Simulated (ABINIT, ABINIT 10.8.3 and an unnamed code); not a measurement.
**NaHO (P4/nmm): one GW calculation in two programs**

At matched settings, how closely do two programs agree for NaHO (P4/nmm)?

Program: ABINIT 10.8.3 and the unnamed code. Level of theory: LDA and many-body steps on it, plane waves. Results are calculated unless marked as measured.

## Step 1: The structure

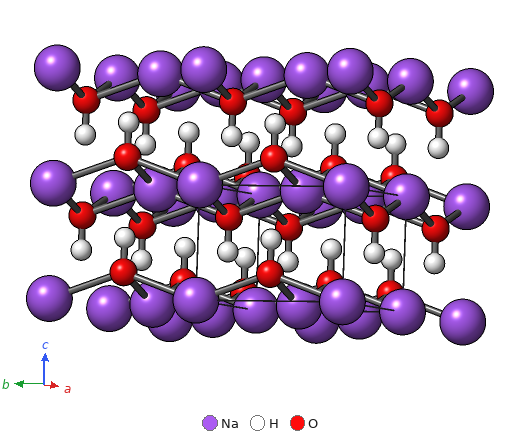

Start, viewed from a free direction; sodium purple, hydrogen white, oxygen red. 2×2×2 cells are drawn. Some periodic images of atoms are drawn too.

Coordinates:

```cif
data_structure
_symmetry_space_group_name_H-M 'P4/nmm:1'
_symmetry_Int_Tables_number 129
_cell_length_a 4.4103
_cell_length_b 4.4103
_cell_length_c 3.2154
_cell_angle_alpha 90.000
_cell_angle_beta 90.000
_cell_angle_gamma 90.000
_cell_volume 62.54
loop_
_atom_site_label
_atom_site_type_symbol
_atom_site_symmetry_multiplicity
_atom_site_Wyckoff_symbol
_atom_site_fract_x
_atom_site_fract_y
_atom_site_fract_z
_atom_site_occupancy
Na1 Na 2 a 0.00000 0.00000 0.00000 1
H1 H 2 c 0.00000 0.50000 0.53568 1
O1 O 2 c 0.00000 0.50000 0.23524 1
```

The cell and positions are those that the Materials Project relaxed with its own functionals (PBE, PBE+U or r2SCAN), kept fixed.

## Step 2: Empty states on the mesh, 2×2×4 mesh, 127 bands

This step: ABINIT 10.8.3; DFT, LDA, plane waves, norm-conserving pseudopotentials.

The sums over transitions need many empty states on a uniform mesh; this step solves for them.

run.abi

```
acell 3*1.0 Angstrom
rprim 
  4.410346716200 0.000000000000 0.000000000000
  0.000000000000 4.410346716200 0.000000000000
  0.000000000000 0.000000000000 3.215392708200
ntypat 3
znucl 11 1 8
natom 6
typat 1 1 2 2 3 3
xred 
  0.000000000000 0.000000000000 0.000000000000
  0.500000000000 0.500000000000 0.000000000000
  0.000000000000 0.500000000000 0.535675870000
  0.500000000000 0.000000000000 0.464324130000
  0.000000000000 0.500000000000 0.235235840000
  0.500000000000 0.000000000000 0.764764160000
pp_dirpath "pseudos"
pseudos "Na.upf, H.upf, O.upf"
ecut 38
ngkpt 2 2 4
nshiftk 1
shiftk 0 0 0
kptopt 1
chksymbreak 0
iscf -2
irdden 1
istwfk *1
nband 127
nbdbuf 10
tolwfr 1e-09
nstep 60
prtvol 0
indata_prefix "in"
outdata_prefix "out"
tmpdata_prefix "tmp"
```

The run is started by

```sh
$ OMP_NUM_THREADS=1 mpirun -n 4 abinit run.abi > log
```

Numbers of over 12 decimals in the logs are rounded to 6 here.

The program printed:

```text
.Version 10.8.3 of ABINIT. v10.8.2 released Aug 2026.

 Symmetries : space group P4/n m m (#129); Bravais tP (primitive tetrag.)
[... echo of the input left out ...]
== DATASET  1 ==================================================================
-   mpi_nproc: 4, omp_nthreads: 1 (-1 if OMP is not activated)

--- !DatasetInfo
iteration_state: {dtset: 1, }
dimensions: {natom: 6, nkpt: 9, mband: 127, nsppol: 1, nspinor: 1, nspden: 1, mpw: 4789, }
cutoff_energies: {ecut:  38.0, pawecutdg:  -1.0, }
[...]
2.56659    2.57828    2.58686    2.62663    2.63866    2.65135    2.65135    2.65318
   2.65318    2.65368    2.66061    2.68142    2.68542    2.70380    2.70380    2.85482
   2.85862    2.85862    2.86329    2.90887    2.93392    2.94176    2.97059
 prteigrs : prtvol=0 or 1, do not print more k-points.

== END DATASET(S) ==============================================================
================================================================================

 -outvars: echo values of variables after computation  --------
            nband         127
             nkpt           9
          spgroup         129
 [... the other variables as echoed above ...]

 Calculation completed.
```

The job ended after 41 s (4 MPI ranks of Arm Neoverse V2, shared host; peak memory 0.4 GiB).

Numbers from this step:

```yaml
gap: 3.194 eV
k_of_the_valence_top: 0.5, 0.5, 0
k_of_the_conduction_bottom: 0, 0, 0
least_direct_gap: 3.241 eV
k_points_computed: 9
lowest_point_of_the_top_converged_band_above_the_valence_top: 73.4424 eV
```

On this mesh the gap is 3.194 eV.

The density comes from a self-consistent run that is not shown.

## Step 3: Screening, 2×2×4 mesh, 57 bands, screening to 114.3 eV

The RPA dielectric matrix is built and inverted for each q.

This step: RPA screening on LDA, plane waves, norm-conserving pseudopotentials.

Edit run.abi of step 2 so:

```diff
@@ -24,10 +24,11 @@
 chksymbreak 0
-iscf -2
-irdden 1
 istwfk *1
-nband 127
-nbdbuf 10
-tolwfr 1e-09
-nstep 60
-prtvol 0
+occopt 1
+irdwfk 1
+optdriver 3
+nband 57
+ecuteps 4.2
+inclvkb 2
+awtr 1
+symchi 1
 indata_prefix "in"
```

The program printed:

```text
.Version 10.8.3 of ABINIT. v10.8.2 released Aug 2026.

 Symmetries : space group P4/n m m (#129); Bravais tP (primitive tetrag.)
[... echo of the input left out ...]
== DATASET  1 ==================================================================
-   mpi_nproc: 4, omp_nthreads: 1 (-1 if OMP is not activated)

--- !DatasetInfo
iteration_state: {dtset: 1, }
dimensions: {natom: 6, nkpt: 9, mband: 57, nsppol: 1, nspinor: 1, nspden: 1, mpw: 4789, }
cutoff_energies: {ecut:  38.0, pawecutdg:  -1.0, }
electrons: {nelect:   3.20000000E+01, charge:   0.00000000E+00, occopt:   1.00000000E+00, tsmear:   1.00000000E-02, }

 SCREENING: Calculation of the susceptibility and dielectric matrices

 Based on a program developped by R.W. Godby, V. Olevano, G. Onida, and L. Reining.
 Incorporated in ABINIT by V. Olevano, G.-M. Rignanese, and M. Torrent.
.Using double precision arithmetic ; gwpc =  8

[... cell and pseudopotentials left out ...]
--------------------------------------------------------------------------------

 ==== K-mesh for the wavefunctions ====
 Number of points in the irreducible wedge :     9
[... list of points left out ...]
 Together with 16 symmetry operations and time-reversal symmetry
 yields    16 points in the full Brillouin Zone.

 ==== Q-mesh for the screening function ====
 Number of points in the irreducible wedge :     9
[... list of points left out ...]
 Together with 16 symmetry operations and time-reversal symmetry
 yields    16 points in the full Brillouin Zone.

 setmesh: FFT mesh size selected  =    32x   32x   24
          total number of points  =        24576

 vcoul_init : cutoff-mode = AUXILIARY_FUNCTION
 q-points for optical limit:   1
     1)      0.000010    0.000020    0.000030

- screening: taking advantage of time-reversal symmetry
- Maximum band index for partially occupied states nbvw = 16
- Remaining bands to be divided among processors   nbcw = 41
- Number of bands treated by each node ~10

 Number of electrons calculated from density =   32.0000; Expected =   32.0000
 average of density, n =  0.075818
 r_s =    1.4657
 omega_plasma =   26.5609 [eV]

 calculating chi0 at frequencies [eV] :
  1    0.000000E+00    0.000000E+00
  2    0.000000E+00    2.656089E+01

--------------------------------------------------------------------------------
  q-point number  1        q = ( 0.000000, 0.000000, 0.000000) [r.l.u.]
--------------------------------------------------------------------------------
[... chi0 elements left out ...]
 For q-point:  0.000010 0.000020 0.000030
  dielectric constant =   2.3442
  dielectric constant without local fields =   2.5606

  Average fulfillment of the sum rule on Im[epsilon] for q-point    1 :     30.87  [%]
[... wings left out ...]
  q-point number  2        q = ( 0.500000, 0.000000, 0.000000) [r.l.u.]
--------------------------------------------------------------------------------
[... chi0 elements left out ...]
  Average fulfillment of the sum rule on Im[epsilon] for q-point    2 :     38.83  [%]

 [... 7 further q-points ...]
```

Run time: 12 s. Hardware: 4 MPI ranks; peak memory 0.9 GiB; 46 s of CPU time.

Numbers from this step:

| Property | Result |
| --- | --- |
| ε∞ with local fields, on this mesh, along the program's q direction | 2.344 |
| the same without local fields | 2.561 |
| plasma frequency | 26.56 eV |
| plane waves in the screening matrix | 161 |

Local fields lower ε∞ by 8 %. On a Γ-centred mesh this coarse the value itself is usually too large, while a short band sum pulls it down.

## Step 4: ABINIT, norm-conserving, Godby-Needs plasmon pole

The self-energy is evaluated for the states that the input lists, and the levels follow from it, in one-shot runs by the linearised quasiparticle equation.

This step: G0W0 on LDA, plane waves, norm-conserving pseudopotentials.

Edit run.abi of step 3 so:

```diff
@@ -27,8 +27,17 @@
 irdwfk 1
-optdriver 3
+optdriver 4
 nband 57
+gwcalctyp 0
+ecutsigx 38
+symsigma 1
+nkptgw 2
+kptgw 
+  0.5000000000 0.5000000000 0.0000000000
+  0.0000000000 0.0000000000 0.0000000000
+bdgw 
+  15 18
+  15 18
 ecuteps 4.2
-inclvkb 2
-awtr 1
-symchi 1
+irdscr 1
+ppmodel 1
 indata_prefix "in"
```

The program printed:

```text
.Version 10.8.3 of ABINIT. v10.8.2 released Aug 2026.

 Symmetries : space group P4/n m m (#129); Bravais tP (primitive tetrag.)
[... echo of the input left out ...]
== DATASET  1 ==================================================================
-   mpi_nproc: 4, omp_nthreads: 1 (-1 if OMP is not activated)

--- !DatasetInfo
iteration_state: {dtset: 1, }
dimensions: {natom: 6, nkpt: 9, mband: 57, nsppol: 1, nspinor: 1, nspden: 1, mpw: 4789, }
cutoff_energies: {ecut:  38.0, pawecutdg:  -1.0, }
electrons: {nelect:   3.20000000E+01, charge:   0.00000000E+00, occopt:   1.00000000E+00, tsmear:   1.00000000E-02, }

 SIGMA: Calculation of the GW corrections

 Based on a program developped by R.W. Godby, V. Olevano, G. Onida, and L. Reining.
 Incorporated in ABINIT by V. Olevano, G.-M. Rignanese, and M. Torrent.
.Using double precision arithmetic ; gwpc =  8

[... cell and pseudopotentials left out ...]
--------------------------------------------------------------------------------

 ==== K-mesh for the wavefunctions ====
 Number of points in the irreducible wedge :     9
[... list of points left out ...]
 Together with 16 symmetry operations and time-reversal symmetry
 yields    16 points in the full Brillouin Zone.

 ==== Q-mesh for screening function ====
 Number of points in the irreducible wedge :     9
[... list of points left out ...]
 Together with 16 symmetry operations and time-reversal symmetry
 yields    16 points in the full Brillouin Zone.

 vcoul_init : cutoff-mode = AUXILIARY_FUNCTION
 q-points for optical limit:   1
     1)      0.000010    0.000020    0.000030
 setmesh: FFT mesh size selected  =    48x   48x   36
          total number of points  =        82944

 Number of electrons calculated from density =   32.0000; Expected =   32.0000
 average of density, n =  0.075818
 r_s =    1.4657
 omega_plasma =   26.5609 [eV]

 === KS Band Gaps ===
  >>>> For spin  1
   Minimum direct gap =   3.2410 [eV], located at k-point      :   0.0000  0.0000  0.0000
   Fundamental gap    =   3.1944 [eV], Top of valence bands at :   0.5000  0.5000  0.0000
                                       Bottom of conduction at :   0.0000  0.0000  0.0000
 SIGMA fundamental parameters:
 PLASMON POLE MODEL  1
 number of plane-waves for SigmaX                 4789
 number of plane-waves for SigmaC and W            161
 number of plane-waves for wavefunctions          4789
 number of bands                                    57
 number of independent spin polarizations            1
 number of spinorial components                      1
 number of k-points in IBZ                           9
 number of q-points in IBZ                           9
 number of symmetry operations                      16
 number of k-points in BZ                           16
 number of q-points in BZ                           16
 number of frequencies for dSigma/dE                 9
 frequency step for dSigma/dE [eV]                0.25
 number of omega for Sigma on real axis              0
 max omega for Sigma on real axis  [eV]           0.00
 zcut for avoiding poles [eV]                     0.10

 EPSILON^-1 parameters (SCR file):
 dimension of the eps^-1 matrix on file            161
 dimension of the eps^-1 matrix used               161
 number of plane-waves for wavefunctions          4789
 number of bands                                    57
 number of q-points in IBZ                           9
 number of frequencies                               2
 number of real frequencies                          1
 number of imag frequencies                          1

 matrix elements of self-energy operator (all in [eV])

 Perturbative Calculation

--- !SelfEnergy_ee
iteration_state: {dtset: 1, }
kpoint     : [   0.500,    0.500,    0.000, ]
spin       : 1
KS_gap     :    6.001
QP_gap     :    9.240
Delta_QP_KS:    3.239
data: !SigmaeeData |
     Band     E0 <VxcDFT>   SigX SigC(E0)      Z dSigC/dE  Sig(E)    E-E0       E
       15  -0.607 -18.975 -24.863   4.367   0.796  -0.257 -20.185  -1.210  -1.817
       16  -0.607 -18.975 -24.863   4.367   0.796  -0.257 -20.185  -1.210  -1.817
       17   5.394 -10.520  -5.329  -2.842   0.864  -0.157  -8.491   2.029   7.423
       18   5.394 -10.520  -5.329  -2.842   0.864  -0.157  -8.491   2.029   7.423

--- !SelfEnergy_ee
iteration_state: {dtset: 1, }
kpoint     : [   0.000,    0.000,    0.000, ]
spin       : 1
KS_gap     :    3.241
QP_gap     :    6.243
Delta_QP_KS:    3.002
data: !SigmaeeData |
     Band     E0 <VxcDFT>   SigX SigC(E0)      Z dSigC/dE  Sig(E)    E-E0       E
       15  -0.654 -18.927 -24.845   4.367   0.796  -0.256 -20.161  -1.235  -1.889
       16  -0.654 -18.927 -24.845   4.367   0.796  -0.256 -20.161  -1.235  -1.889
       17   2.587 -10.080  -5.449  -2.600   0.870  -0.150  -8.313   1.767   4.354
       18   6.670 -10.454  -4.999  -2.929   0.862  -0.160  -8.277   2.178   8.847

== END DATASET(S) ==============================================================
================================================================================

 -outvars: echo values of variables after computation  --------
           etotal      0.0000000000E+00
            nband          57
             nkpt           9
          spgroup         129
 [... the other variables as echoed above ...]

 Calculation completed.
```

The job ended after 3.6 s (4 MPI ranks; peak memory 0.64 GiB).

This step gave:

```
G0W0 gap on the points computed              : 6.171 eV
starting gap on the mesh                     : 3.194 eV
k of the valence top                         : 0.5, 0.5, 0
k of the conduction bottom                   : 0, 0, 0
Z at the valence top                         : 0.796
Z at the conduction bottom                   : 0.87
least direct G0W0 gap on the computed points : 6.243 eV
```

The gap on the mesh goes from 3.19 eV to 6.17 eV, a correction of +2.98 eV.

## Step 5: Screening, 2×2×4 mesh, 57 bands, screening to 114.3 eV

This step: RPA screening on LDA, plane waves, norm-conserving pseudopotentials.

Edit run.abi of step 4 so:

```diff
@@ -27,17 +27,14 @@
 irdwfk 1
-optdriver 4
+optdriver 3
 nband 57
-gwcalctyp 0
-ecutsigx 38
-symsigma 1
-nkptgw 2
-kptgw 
-  0.5000000000 0.5000000000 0.0000000000
-  0.0000000000 0.0000000000 0.0000000000
-bdgw 
-  15 18
-  15 18
 ecuteps 4.2
-irdscr 1
-ppmodel 1
+inclvkb 2
+awtr 1
+symchi 1
+gwcalctyp 2
+nfreqre 16
+freqremax 40 eV
+nfreqim 8
+spmeth 1
+nomegasf 120
 indata_prefix "in"
```

The program printed:

```text
.Version 10.8.3 of ABINIT. v10.8.2 released Aug 2026.

 Symmetries : space group P4/n m m (#129); Bravais tP (primitive tetrag.)
[... echo of the input left out ...]
== DATASET  1 ==================================================================
-   mpi_nproc: 4, omp_nthreads: 1 (-1 if OMP is not activated)

--- !DatasetInfo
iteration_state: {dtset: 1, }
dimensions: {natom: 6, nkpt: 9, mband: 57, nsppol: 1, nspinor: 1, nspden: 1, mpw: 4789, }
cutoff_energies: {ecut:  38.0, pawecutdg:  -1.0, }
electrons: {nelect:   3.20000000E+01, charge:   0.00000000E+00, occopt:   1.00000000E+00, tsmear:   1.00000000E-02, }

 SCREENING: Calculation of the susceptibility and dielectric matrices

 Based on a program developped by R.W. Godby, V. Olevano, G. Onida, and L. Reining.
 Incorporated in ABINIT by V. Olevano, G.-M. Rignanese, and M. Torrent.
.Using double precision arithmetic ; gwpc =  8

[... cell and pseudopotentials left out ...]
--------------------------------------------------------------------------------

 ==== K-mesh for the wavefunctions ====
 Number of points in the irreducible wedge :     9
[... list of points left out ...]
 Together with 16 symmetry operations and time-reversal symmetry
 yields    16 points in the full Brillouin Zone.

 ==== Q-mesh for the screening function ====
 Number of points in the irreducible wedge :     9
[... list of points left out ...]
 Together with 16 symmetry operations and time-reversal symmetry
 yields    16 points in the full Brillouin Zone.

 setmesh: FFT mesh size selected  =    32x   32x   24
          total number of points  =        24576

 vcoul_init : cutoff-mode = AUXILIARY_FUNCTION
 q-points for optical limit:   1
     1)      0.000010    0.000020    0.000030

- screening: taking advantage of time-reversal symmetry
- Maximum band index for partially occupied states nbvw = 16
- Remaining bands to be divided among processors   nbcw = 41
- Number of bands treated by each node ~10

 Number of electrons calculated from density =   32.0000; Expected =   32.0000
 average of density, n =  0.075818
 r_s =    1.4657
 omega_plasma =   26.5609 [eV]

 calculating chi0 at frequencies [eV] :
  1    0.000000E+00    0.000000E+00
  2    2.666667E+00    0.000000E+00
  3    5.333333E+00    0.000000E+00
[...]
23    0.000000E+00    6.764595E+01
 24    0.000000E+00    9.524624E+01

--------------------------------------------------------------------------------
  q-point number  1        q = ( 0.000000, 0.000000, 0.000000) [r.l.u.]
--------------------------------------------------------------------------------
[... chi0 elements left out ...]
  [... further frequencies ...]

 No. of calculated frequencies >  15, stop printing
 For q-point:  0.000010 0.000020 0.000030
  dielectric constant =   2.3517
  dielectric constant without local fields =   2.5689

  Average fulfillment of the sum rule on Im[epsilon] for q-point    1 :     30.87  [%]
[... wings left out ...]
  q-point number  2        q = ( 0.500000, 0.000000, 0.000000) [r.l.u.]
--------------------------------------------------------------------------------
[... chi0 elements left out ...]
  [... further frequencies ...]

 No. of calculated frequencies >  15, stop printing
  Average fulfillment of the sum rule on Im[epsilon] for q-point    2 :     38.84  [%]

 [... 7 further q-points ...]
```

It took 13 s on 4 MPI ranks; peak memory 1.1 GiB.

This step gave:

```yaml
eps_infinity_with_local_fields_on_this_mesh_along_the_program_s_q_direction: 2.352
the_same_without_local_fields: 2.569
plasma_frequency: 26.56 eV
plane_waves_in_the_screening_matrix: 161
```

(Part 1 of 2 ends here.)

[Paths, hosts, dates, memory and timing lines, banners, echoed tables and standing remarks are left out of the program output.]

[Logs are printed without paths, hosts, clocks, repeated set-up lines and the standing remarks that a program may print on its own settings, such as how far it seeks lower states.]

[Runs of the session that timed out or met a known fault of the program may be left out.]

[Hosts, paths, dates, database ids (printed as entryN), source tags and the programs' standing remarks are cut or masked in the printed files.]

[G0W0 gaps are taken among the corrected bands and points alone; a level outside them can change the order at an edge.]

[Where the unnamed code stands beside ABINIT at settings called matched, ABINIT's density can come from a denser mesh and the files from another edition; pairs whose starting gaps differed by over 0.03 eV were left out, so agreement reads better than it is.]
